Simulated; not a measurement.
# Density of states and valence spectrum of 1T-CdI₂ bilayer

1T-CdI₂ bilayer; a = 4.156 Å in the plane. Computed with PBEsol (a plane-wave cutoff of 420 eV and 6 × 6 × 1 k-points). Each shell's density of states is weighted with its atomic cross section and its angular factor (unpolarised light, analyser at 45°) and broadened (Gaussian of 0.35 eV, Lorentzian of 0.05 eV growing by 0.05 eV per eV of depth). Atoms further below the surface count less.

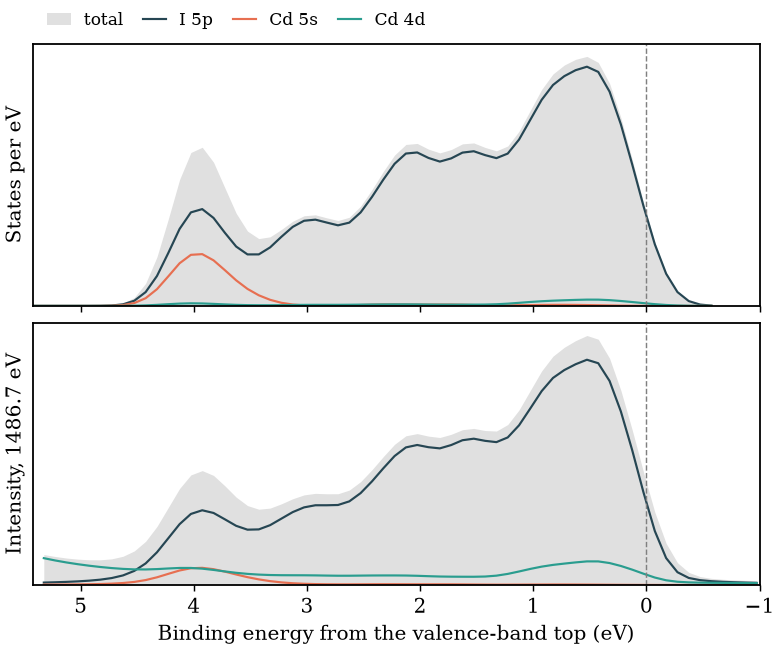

Nearly all filled states in the plot are I 5p. In the plot the spectrum peaks at 0.5 eV (I 5p, 90 %) and 3.9 eV (I 5p, 65 %). Other strong lines lie outside the plot: Cd 4d at 7.5 eV and I 5s at 11.7 eV. Measured levels of such inner shells lie deeper. Spin–orbit coupling, left out here, splits the Cd 4d line. With the lifetime broadening chosen here, their tails reach into the plot and count in the shares.

Kohn–Sham levels stand in for ionisation energies here, which is an approximation. The run has no spin–orbit coupling, which matters for I.

Run time: 35 s on 2 threads of Arm Neoverse V1, shared host (SCF, states at listed k-points, fields at the nuclei and DOS, PBEsol, CdI2, 6 atoms, k-mesh 6×6×1, cutoff 420 eV).
